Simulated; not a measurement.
# Charge states of V_Br in Na₃BrO

A Br vacancy (V_Br) in Na₃BrO (Pm3̄m), in a supercell of 60 atoms. The total energies were computed with r²SCAN, at geometries from PBEsol. Formation energies are given with chemical potentials of the pure elements. For Br this is the Br-rich limit, where the defect costs the most; other conditions shift all charge states alike. The solid line is the lowest formation energy, dotted lines continue each charge state, and the slope is the charge.

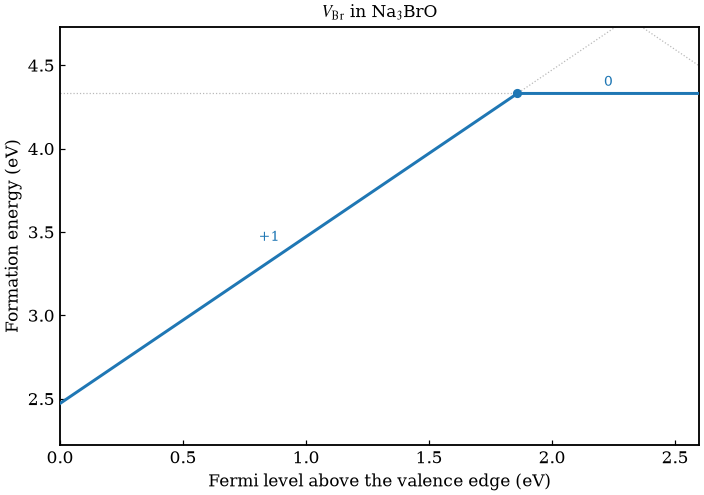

## Exercises

1. Which charge state is the lowest with the Fermi level 1.0 eV above the valence edge, and what does the defect cost there?
2. Where is the level ε(+1/0)?
3. Does it act as a donor or an acceptor when the Fermi level is in the middle of the gap?

## Answers

1. +1, at 3.47 eV.
2. 1.86 eV above the valence edge, which is 0.74 eV below the conduction edge.
3. As a donor: it is positively charged.

Charge states from +1 to −1 were run. Charged states carry corrections for the periodic images and the potential's zero, of up to 0.44 eV. The gap is 2.60 eV in r²SCAN, as a rule still less than the measured one. Whether Na₃BrO takes this structure at room conditions isn't tested here.

Measured cost of this study's runs, whether or not they are used above, all on 4 threads of Arm Neoverse V1, shared host:

| run | level | formula | atoms | charge | k-mesh | cutoff | wall time |
| --- | --- | --- | --- | --- | --- | --- | --- |
| SCF | r2SCAN | Na36Br11O12 | 59 | -1 | 1×1×1 | 500 eV | 53 s |
| SCF and fields at the nuclei | r2SCAN, spin-polarised | Na36Br11O12 | 59 | 0 | 1×1×1 | 500 eV | 2.2 min |
| SCF | r2SCAN | Na36Br11O12 | 59 | +1 | 1×1×1 | 500 eV | 48 s |
| SCF and fields at the nuclei | r2SCAN, spin-polarised | Na36Br11O12 | 59 | -1 | 1×1×1 | 500 eV | 2.1 min |
| SCF | r2SCAN | Na3BrO | 15 | 0 | 1×2×2 | 500 eV | 4.8 s |
| SCF and bands | r2SCAN | Na3BrO | 5 | 0 | 6×6×6 | 500 eV | 4.1 s |
| place-levels (post-processing) | r2SCAN | Na36Br11O12 | 59 | 0 | – | – | 0.28 s |

Each time is that of one step. Some steps read the files of earlier runs, which need not all be listed here.
